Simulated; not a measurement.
# What other settings do to the phonons of LiBr (Fm-3m)

Aim: a phonon run on LiBr (Fm-3m) at the usual settings, then tests of other inputs against it.

Program: an electronic-structure code. Level of theory: DFT LDA, scalar-relativistic, plane waves, PAW; PAW set soft_1. Results are calculated unless marked as measured.

**1. The structure**

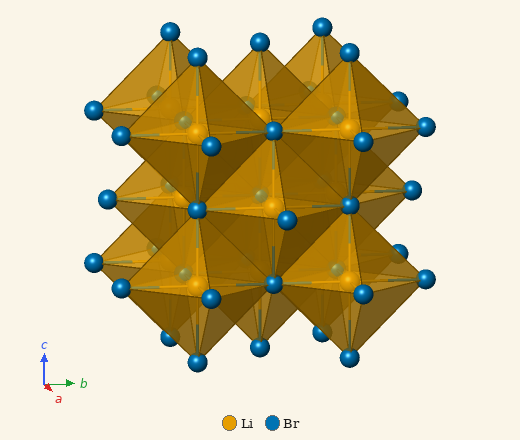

The starting structure, seen slightly off an axis (lithium orange, bromine blue). This picture shows the conventional cell, with its axes. Some periodic images of atoms are drawn too.

**2. Modes at Γ**

The cell comes from relaxations at this level that are not shown. The zone centre comes first: it holds the modes that light can see, as far as symmetry allows. The response to a homogeneous field gives the Born charges and the dielectric tensor, and its change with displacement the Raman tensors.

File input.yaml:

```yaml
crystal:
  lattice:
    - [0.0, 2.6550638013, 2.6550638013]
    - [2.6550638013, 0.0, 2.6550638013]
    - [2.6550638013, 2.6550638013, 0.0]
  atoms:
    - { symbol: Li, position: [0.0, 0.0, 0.0] }
    - { symbol: Br, position: [0.5, 0.5, 0.5] }
kpoints:
  mp_grid: { grid: [8, 8, 8] }
hamiltonian:
  xc: lda
  pseudopotentials: { kind: paw, paw: { folder: soft_1 }, xc_functional: pbe }
scf:
  occupations: { method: fixed }
output:
  eigenvalues: true
phonons:
  method: dfpt
  dielectric: true
  rigid_motions: translations
  raman: true
```

Started as:

```console
$ dft run input.yaml --threads 4 --pin off --max-ram 10240MiB --backend cpu --events-out ev --progress --plain --runs-dir out
```

Numbers of over 12 decimals in the logs are rounded to 6 here.

The log of the run:

```text
Engine: dft, aarch64-unknown-linux-gnu
Pseudopotentials: kind: paw
Pseudopotential: Li, paw, valence charge 3, recommended cutoff 420 eV (normal), soft_1/Li.paw
Pseudopotential: Br, paw, valence charge 7, recommended cutoff 420 eV (normal), soft_1/Br.paw
Functional definition: SPW92
  exchange = slater_x
  correlation = pw_c
Crystal: 2 atoms, lattice volume = 37.433 Å³
Basis set: ecut = 420 eV, 725 PW (Γ), exchange–correlation on 54×54×54 points (8 copies of the dense FFT grid, shifted against one another)
Bands: 9, of which v1, the nominal top of the filled ones, is band 5 counted from 1 (4 counted from 0)
Symmetry: 48 space group operations
k-points: 59 of 512 (irreducible under 8 space group operations, time reversal used)
Non-local potential: Li, projectors of the file, l = 0: 3, l = 1: 2, l = 2: 1
Non-local potential: Br, projectors of the file, l = 0: 2, l = 1: 2, l = 2: 2
PAW form: soft (Blöchl's): semilocal exchange-correlation on the pseudo side does not see the compensation charge
PAW frozen core: Br, regenerated for the run's functional, and the local potential with it (the file was generated under x = pbe(κ = 0.804, μ = 0.219515), c = pbe(β = 0.066725))
PAW one-centre angular grid: Li, 110 points (default); XC on 64 Gauss nodes
PAW one-centre angular grid: Br, 110 points (default); XC on 64 Gauss nodes
Initial density: superposition of atomic densities (chi_scale 0.1, normalization cell, long waves kept (reshape's long-wave potential 0.00 eV rms))
Initial wavefunctions: pseudopotential atomic-orbital guess
Functional: x = slater, c = lda
SCF iter   1: F=—  HF=-2898.727526 eV  |F-HF|=—  |Δ(HF+E_count)|=         —  Δρ=2.33e-2  dr2=1.66e-1  ethr=3.10e-3  ⟨swp⟩=4.0  Hψ=2876  notcnv=0  defer=81
preconditioner: auto → none  [insulator: Δε(μ)=4.939 eV  Ē_g=13.088 eV  n_scr=8 (ndim 8)  ℏωp=17.2 eV  f_vac=0.000  ε∞_Penn≈2.7]
SCF iter   2: F=—  HF=-2898.694493 eV  |F-HF|=—  |Δ(HF+E_count)|=   3.30e-2  Δρ=1.10e-2  dr2=3.23e-2  ethr=1.66e-3  ⟨swp⟩=2.0  Hψ=1106  notcnv=0  defer=107
SCF iter   3: F=—  HF=-2898.688789 eV  |F-HF|=—  |Δ(HF+E_count)|=   5.70e-3  Δρ=1.64e-3  dr2=1.12e-3  ethr=3.23e-4  ⟨swp⟩=3.0  Hψ=937  notcnv=0  defer=111
SCF iter   4: F=—  HF=-2898.688462 eV  |F-HF|=—  |Δ(HF+E_count)|=   3.27e-4  Δρ=1.94e-4  dr2=1.06e-5  ethr=1.12e-5  ⟨swp⟩=2.3  Hψ=852  notcnv=0  defer=113
SCF iter   5: F=—  HF=-2898.688472 eV  |F-HF|=—  |Δ(HF+E_count)|=   1.00e-5  Δρ=1.59e-5  dr2=6.00e-8  ethr=1.06e-7  ⟨swp⟩=2.4  Hψ=759  notcnv=0  defer=71
SCF iter   6: F=—  HF=-2898.688471 eV  |F-HF|=—  |Δ(HF+E_count)|=   8.88e-7  Δρ=1.57e-6  dr2=3.81e-10  ethr=6.00e-10  ⟨swp⟩=2.2  Hψ=761  notcnv=0  defer=2
SCF iter   7: F=-2898.688471 eV  HF=-2898.688471 eV  |F-HF|=2.27e-12  |Δ(HF+E_count)|=  6.82e-11  Δρ=1.59e-7  dr2=3.08e-12  ethr=1.00e-12  ⟨swp⟩=8.0  Hψ=3232  notcnv=0
SCF 1 converged in 7 iterations: F = -2898.688471 eV  dr2 = 3.08e-12
  greatest PAW one-centre occupation: 1.000 electrons in one spin orbital (limit 2), on the Li atom at site 0 (counted from 0), in its partial waves of l = 0
DFPT response loops at Γ: preconditioner auto → none (the input reference at scf.mixing.eps_inf says where Resta's filter doesn't serve); β = 0.50; Broyden in place of MSR1
── the response to a field inside a basis, on 10×10×10 k-points: an SCF that follows is theirs, and a resumed run solves both again ──
Bands: 6, of which v1, the nominal top of the filled ones, is band 5 counted from 1 (4 counted from 0)
k-points: 110 of 1000 (irreducible under 12 space group operations)
Initial density: handed on by an earlier stage of this run
Initial wavefunctions: pseudopotential atomic-orbital guess (no wavefunctions were taken with the density)
Eigensolver: Dense (110 Hₖ)
SCF iter   1: F=—  HF=-2898.688412 eV  |F-HF|=—  |Δ(HF+E_count)|=         —  Δρ=5.52e-5  dr2=2.09e-7  ethr=1.00e-1
preconditioner: auto → none  [insulator: Δε(μ)=5.262 eV  Ē_g=11.265 eV  n_scr=8 (ndim 8)  ℏωp=17.2 eV  f_vac=0.001  ε∞_Penn≈3.3]
SCF iter   2: F=—  HF=-2898.688412 eV  |F-HF|=—  |Δ(HF+E_count)|=   2.80e-7  Δρ=2.78e-5  dr2=5.19e-8  ethr=2.09e-9
SCF iter   3: F=—  HF=-2898.688412 eV  |F-HF|=—  |Δ(HF+E_count)|=   9.68e-8  Δρ=8.97e-7  dr2=4.34e-10  ethr=5.19e-10
SCF iter   4: F=-2898.688412 eV  HF=-2898.688412 eV  |F-HF|=4.55e-13  |Δ(HF+E_count)|=  1.54e-10  Δρ=1.56e-7  dr2=6.12e-12  ethr=4.34e-12
SCF 1 converged in 4 iterations: F = -2898.688412 eV  dr2 = 6.12e-12
DFPT response loops at Γ: mixed as the last ones told, above
DFPT response loops at Γ: mixed as the last ones told, above
SCF converged after 7 iterations
Free energy (F): -2898.688471 eV
Harris-Foulkes:  -2898.688471 eV  (|F-HF|=2.27e-12)
Internal energy: -2898.688471 eV  (E = F + TS)
E sigma→0 (E₀):  -2898.688471 eV
Fermi energy:    2.781555 eV
--- Per-component energies (eV) ---
  E_band       = -94.624582
  E_kinetic    = 149.986774
  E_local      = -281.105399  (includes V_loc(G=0)·N_el)
  E_nonlocal   = 33.946817
  E_hartree    = 73.960272
  E_xc         = -205.089337
  E_vxc        = -122.941109  (∫ρ·V_xc dr)
  E_paw        = -2247.983353  (= ΣΔE_a)
  E_vpaw       = -22.432467  (= ΣTr[D̂ρ^β])
  E_aug_tail   = 0.000250  (compensation charges beyond the density's cutoff)
  E_ewald      = -422.611007
  E_core_change = 0.206511  (= ΣΔE_core)
  E_smearing   = -0.000000  (= −TS)
  E_closure    = 0.000000  (closes the sum)
  Σ components = -2898.688471   (vs F -2898.688471, Δ=0.00e0)
--- Band table (eV; the first three rows and the last of 59) ---
  k-point 0: bands = ["-40.4085", "-11.1082", "2.7816", "2.7816", "2.7816", "7.9311", "13.2422", "13.2422", "13.2422"]
  k-point 1: bands = ["-40.4082", "-11.0279", "2.0839", "2.7299", "2.7299", "8.4763", "12.5035", "13.0881", "13.0881"]
  k-point 2: bands = ["-40.4074", "-10.8222", "0.7980", "2.6139", "2.6139", "8.7717", "11.8804", "11.8804", "12.7936"]
  k-point 58: bands = ["-40.4056", "-10.2430", "0.1726", "0.1726", "1.4109", "11.0265", "11.3030", "12.3564", "12.3564"]
--- Phonons (Γ-DFPT): 2 representative perturbations + reference, on 59 of 512 k-points (Σ response iterations 7) ---
  k mesh reduced under 8 symmetry operations, with k and −k counted as one. Each operation leaves every solved perturbation unchanged. A smaller set is not considered because the run solves the response to a homogeneous field
  ASR residual: 2.626e-5 → 0.000e0 eV/Å²; symmetrization residual: 1.335e-7 eV/Å²
  ASR residual per site (eV/Å²): 2.60e-5 2.63e-5
  Γ frequencies (cm⁻¹): 0.00 0.00 0.00 195.91 195.91 195.91
  ε∞ (high-frequency dielectric tensor):
        3.689810     0.000000     0.000000
        0.000000     3.689810     0.000000
        0.000000     0.000000     3.689810
  ε⁰ (static dielectric tensor: ions relaxed, cell fixed):
       11.569577     0.000000     0.000000
        0.000000    11.569577     0.000000
        0.000000     0.000000    11.569577
  ε⁰ − ε∞ (ionic part):
        7.879767     0.000000     0.000000
        0.000000     7.879767     0.000000
        0.000000     0.000000     7.879767
  softest optical mode at Γ: 195.91 cm⁻¹; the repairs (sum rule, projections) moved no ω² at Γ by more than (1.02 cm⁻¹)²
  Born effective charges Z* (e; rows j = field, columns β = displacement):
    site 0:
         1.21206    0.00000   -0.00000
        -0.00000    1.21206    0.00000
         0.00000    0.00000    1.21206
    site 1:
        -1.21206   -0.00000    0.00000
         0.00000   -1.21206   -0.00000
        -0.00000   -0.00000   -1.21206
  Z* charge neutrality: 2.834e-4 e pre-enforcement
  solved inside a basis spanned on kpoints, on 10×10×10 k-points: ε∞ is read to err by 8.3e-3, Z* by 7.6e-3 e (field_mesh: kpoints solves on kpoints); Z* is corrected for what the basis lacks
  Raman tensors (in the event stream and the table raman_tensors.tsv): an entry may err by 1.1e-4 Å², one of the second-order susceptibility by 1.5e-20 pm/V (basis, points and sum rule); their sum over the sites missed zero by 5.294e-22 Å² ahead of its enforcement
  optical modes at Γ without the LO–TO term, one row a degenerate level:
      ω (cm⁻¹)  modes    IR ((D/Å)²/amu)  static Raman (Å⁴/amu)  depolarisation
        195.91      3            15.9238                 0.0000               —
  optical modes at Γ + LO–TO along q̂ = [1.0000, 0.0000, 0.0000]:
      ω (cm⁻¹)  modes    IR ((D/Å)²/amu)  static Raman (Å⁴/amu)  depolarisation
        195.91      2            10.6158                 0.0000               —
        346.91      1             5.3079                 0.0000               —
  optical modes at Γ + LO–TO along q̂ = [0.0000, 1.0000, 0.0000]:
      ω (cm⁻¹)  modes    IR ((D/Å)²/amu)  static Raman (Å⁴/amu)  depolarisation
        195.91      2            10.6158                 0.0000               —
        346.91      1             5.3079                 0.0000               —
  optical modes at Γ + LO–TO along q̂ = [0.0000, 0.0000, 1.0000]:
      ω (cm⁻¹)  modes    IR ((D/Å)²/amu)  static Raman (Å⁴/amu)  depolarisation
        195.91      2            10.6158                 0.0000               —
        346.91      1             5.3079                 0.0000               —
```

Run time: 32 s. Hardware: 4 threads of Arm Neoverse V1, shared host; peak memory 0.58 GiB.

The column dr2 measures how far the density is from self-consistency, as an energy; F and HF (Harris–Foulkes) agree once it is small.

This step gave:

```
gap on the k-mesh                                       : 5.150 eV
volume per atom                                         : 18.72 Å³
sum-rule residual before enforcement                    : 2.63e-5 eV/Å²
miss of the charge sum rule                             : 2.83e-4 e
estimated error of the dielectric tensor                : 0.008316
estimated error of the Born charges                     : 0.007572 e
point group                                             : m-3m
highest optical mode at the zone centre (no LO-TO term) : 195.9 cm⁻¹
lowest optical zone-centre mode                         : 195.9 cm⁻¹
mean high-frequency dielectric constant                 : 3.690
largest Born charge (third of the trace)                : 1.212 e
mean static dielectric constant                         : 11.57
top of the zone-centre spectrum with the field          : 346.9 cm⁻¹
```

Without the LO-TO term. Patterns of degenerate modes are one choice out of their space. Modes at Γ, with each element's share of the kinetic energy:

| mode | frequency (cm⁻¹) | symmetry | Li % | Br % |
| --- | --- | --- | --- | --- |
| 1 | 0.0 | acoustic | 8 | 92 |
| 2 | 0.0 | acoustic | 8 | 92 |
| 3 | 0.0 | acoustic | 8 | 92 |
| 4 | 195.9 | T1u | 92 | 8 |
| 5 | 195.9 | T1u | 92 | 8 |
| 6 | 195.9 | T1u | 92 | 8 |

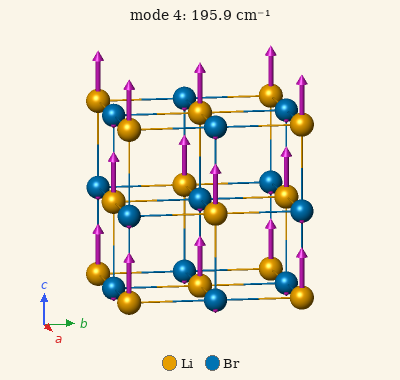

Displacement patterns of mode 4 at Γ; arrows are exaggerated. Some periodic images of atoms are drawn too.

Before it was imposed, the acoustic sum rule was missed by 2.6e-5 eV/Å² and the charge sum rule by 2.8e-4 e. Small misses are needed for a sound result but don't prove that mesh and cutoff are converged. The lowest optical mode is real, 196 cm⁻¹.

**3. The dispersion**

Stability and thermal properties need the whole zone. Linear response on a 4×4×4 q mesh gives force constants as far as a supercell of that size would, and the tensors from the zone-centre run are typed in so that the long-range dipole term is interpolated apart.

input.yaml, the sections that differ from step 2:

```yaml
phonons:
  method: dfpt
  qmesh: [4, 4, 4]
  temperatures: { t_max: 1000, t_step: 50 }
  qpath:
    path:
      - [[0.0, 0.0, 0.0], [0.5, 0.0, 0.5], [0.625, 0.25, 0.625]]
      - [[0.375, 0.375, 0.75], [0.0, 0.0, 0.0], [0.5, 0.5, 0.5], [0.5, 0.25, 0.75], [0.5, 0.0, 0.5]]
    npoints: 10
  non_analytic_term:
    high_frequency_dielectric_tensor: [[3.6898, 0.0, 0.0], [0.0, 3.6898, 0.0], [0.0, 0.0, 3.6898]]
    born_effective_charges:
      - { species: Li, tensor: [[1.2121, 0.0, 0.0], [0.0, 1.2121, 0.0], [0.0, 0.0, 1.2121]] }
      - { species: Br, tensor: [[-1.2121, 0.0, 0.0], [0.0, -1.2121, 0.0], [0.0, 0.0, -1.2121]] }
    source: "zone-centre run at this cell"
# crystal, kpoints, hamiltonian, scf, output: as in step 2
```

The log of the run:

```text
[...]
Crystal: 2 atoms, lattice volume = 37.433 Å³
Basis set: ecut = 420 eV, 725 PW (Γ), exchange–correlation on 54×54×54 points (8 copies of the dense FFT grid, shifted against one another)
Bands: 9, of which v1, the nominal top of the filled ones, is band 5 counted from 1 (4 counted from 0)
Symmetry: 48 space group operations
k-points: 29 of 512
[...]
SCF iter   1: F=—  HF=-2898.727515 eV  |F-HF|=—  |Δ(HF+E_count)|=         —  Δρ=2.33e-2  dr2=1.66e-1  ethr=3.10e-3  ⟨swp⟩=4.0  Hψ=1416  notcnv=0  defer=34
[...]
SCF iter   7: F=-2898.688471 eV  HF=-2898.688471 eV  |F-HF|=4.55e-13  |Δ(HF+E_count)|=  7.64e-11  Δρ=1.60e-7  dr2=3.05e-12  ethr=1.00e-12  ⟨swp⟩=7.9  Hψ=1568  notcnv=0
SCF 1 converged in 7 iterations: F = -2898.688471 eV  dr2 = 3.05e-12
[...]
NSCF: frozen V_eff on 29 k-points
[...]
DFPT response loops at q = (0, 0, 0) (fractional): preconditioner auto → none (the input reference at scf.mixing.eps_inf says where Resta's filter doesn't serve); β = 0.50; Broyden in place of MSR1
[...]
SCF converged after 7 iterations
Free energy (F): -2898.688471 eV
[...]
Internal energy: -2898.688471 eV  (E = F + TS)
E sigma→0 (E₀):  -2898.688471 eV
Fermi energy:    2.781555 eV
[...]
--- Band table (eV; the first three rows and the last of 29) ---
[...]
--- Phonons (Γ-DFPT): 2 representative perturbations + reference (Σ response iterations 7) ---
  ASR residual: 3.029e-5 → 0.000e0 eV/Å²; symmetrization residual: 9.717e-8 eV/Å²
  ASR residual per site (eV/Å²): 2.60e-5 3.03e-5
  Γ frequencies (cm⁻¹): 0.00 0.00 0.00 195.91 195.91 195.91
--- Phonons (arbitrary-q DFPT): 8 irreducible q on the 4×4×4 mesh ---
  q = [0.0000, 0.0000, 0.0000] (star 1, of the zone-centre solve; hermiticity 2.16e-7, symmetrization 1.78e-12): -0.00 0.00 0.00 195.91 195.91 195.91
  q = [0.0000, 0.0000, 0.2500] (star 8, 2 solved perturbations on 288 of 512 k-point pairs; hermiticity 6.75e-8, symmetrization 2.36e-13): 56.20 56.20 95.68 204.83 204.83 359.84
[...]
q = [0.0000, 0.2500, 0.2500] (star 6, 4 solved perturbations in 528 linear systems a pass and spin channel, the states on 164 of 512 k-point pairs; hermiticity 1.80e-7, symmetrization 6.69e-14): 60.96 60.96 105.23 202.99 202.99 288.39
[...]
sum rule: each row above includes the acoustic sum rule's correction from the zone centre's row sums; it moved no ω² by more than (1.01 cm⁻¹)²
  mesh force constants: q→R imaginary residual 2.21e-18; ASR residual 3.029e-5 → 0.000e0 eV/Å²; symmetrization residual 1.110e-15 eV/Å²
  interpolated dispersion: 63 rows × 6 modes
  density of states and harmonic sums: on the 20×20×20 q-mesh, interpolated from the force constants of a 4×4×4 supercell (with the dipole–dipole term of supplied tensors)
  largest difference from the sums on the solved wave vectors: F 1.21e-2 eV, S 1.61e-5 and C_V 3.99e-6 eV/K
  zero-point energy: 0.061524 eV/cell   skipped modes (ω ≤ 0): 3   left out of the sums: 6.25e-5 of the cell's modes: C_V's classical limit lies that fraction below 3 k_B per atom; for a crystal, a wire or a layer, F and S can be off by more, and a phonons.interpolated_qmesh denser along its periods is the remedy for the sampling
```

The job ended after 40 s (4 threads; peak memory 0.61 GiB; 2.5 min of CPU time).

Numbers from this step:

```yaml
sum_rule_residual_before_enforcement: 3.03e-5 eV/Å²
lowest_frequency_on_the_path: 0 cm⁻¹
highest_frequency_on_the_path_or_at_a_solved_wavevector: 373.8 cm⁻¹
mean_frequency: 165.4 cm⁻¹
debye_temperature_second_moment: 344 K
logarithmic_mean_frequency: 143.8 cm⁻¹
lowest_mode_on_the_q_mesh_acoustic_modes_at_gamma_apart: 56.2 cm⁻¹
zero_point_energy_per_atom: 30.76 meV
heat_capacity_at_300_k: 23.41 J/(mol atoms K)
vibrational_entropy_at_300_k: 34.99 J/(mol atoms K)
edges_of_the_widest_gap_between_branches_on_path_and_mesh: 130.8, 194.4 cm⁻¹
```

Frequencies (cm⁻¹) solved at each irreducible wavevector; negative means imaginary. Frequencies by wavevector, by row:

| q in reciprocal lattice units | star | mode 1 | mode 2 | mode 3 | mode 4 | mode 5 | mode 6 |
| --- | --- | --- | --- | --- | --- | --- | --- |
| 0 0 0 | 1 | 0 | 0 | 0 | 195.9 | 195.9 | 195.9 |
| 0 0 0.25 | 8 | 56.2 | 56.2 | 95.7 | 204.8 | 204.8 | 359.8 |
| 0 0 -0.5 | 4 | 76.7 | 76.7 | 130.8 | 214.5 | 214.5 | 373.8 |
| 0 0.25 0.25 | 6 | 61 | 61 | 105.2 | 203 | 203 | 288.4 |
| 0 0.25 -0.5 | 24 | 80.3 | 98.3 | 116.2 | 208.4 | 216.2 | 283.9 |
| 0 0.25 -0.25 | 12 | 77.8 | 88.6 | 118.2 | 210.4 | 212.4 | 317.6 |
| 0 -0.5 -0.5 | 3 | 78.1 | 78.1 | 114.8 | 205 | 205 | 221.4 |
| 0.25 -0.5 -0.25 | 6 | 100.7 | 102.5 | 102.5 | 216.1 | 216.1 | 248.4 |

Symmetry leaves 8 wavevectors to solve. The lowest mode among them, the acoustic zeros apart, lies at q = (0, 0, 0.25) and is real, 56.2 cm⁻¹.

**4. Test: Raman by displacements**

The change under test: Raman by displacements. Against the base run the input also has its own field response in place of the typed tensors and a cap on SCF iterations.

This step: DFT LDA, scalar-relativistic, plane waves, PAW.

input.yaml, the sections that differ from step 3:

```yaml
scf:
  occupations: { method: fixed }
  max_iter: 100
phonons:
  method: fd
  dielectric: true
  rigid_motions: translations
  supercell: [1, 1, 1]
  raman: true
# crystal, kpoints, hamiltonian, output: as in step 3
```

The log of the run:

```text
Error: invalid value for `phonons.raman`: set with method: fd — Raman tensors are formed of the response to a field inside a basis, which finite displacements do not solve; remove raman or use method: dfpt
```

Run time: 0.03 s. Hardware: 4 threads; peak memory 0.032 GiB.

The input was rejected at the start.

The program's message: “Error: invalid value for `phonons.raman`: set with method: fd — Raman tensors are formed of the response to a field inside a basis, which finite displacements do not solve; remove raman or use method: …”

The fault put into the input: Raman tensors asked of finite displacements.

(Continued in part 2 of 2.)

[Logs are printed without paths, hosts, clocks, repeated set-up lines and the standing remarks that a program may print on its own settings, such as how far it seeks lower states.]

[Hosts, paths, dates, database ids (printed as entryN), source tags and the programs' standing remarks are cut or masked in the printed files.]
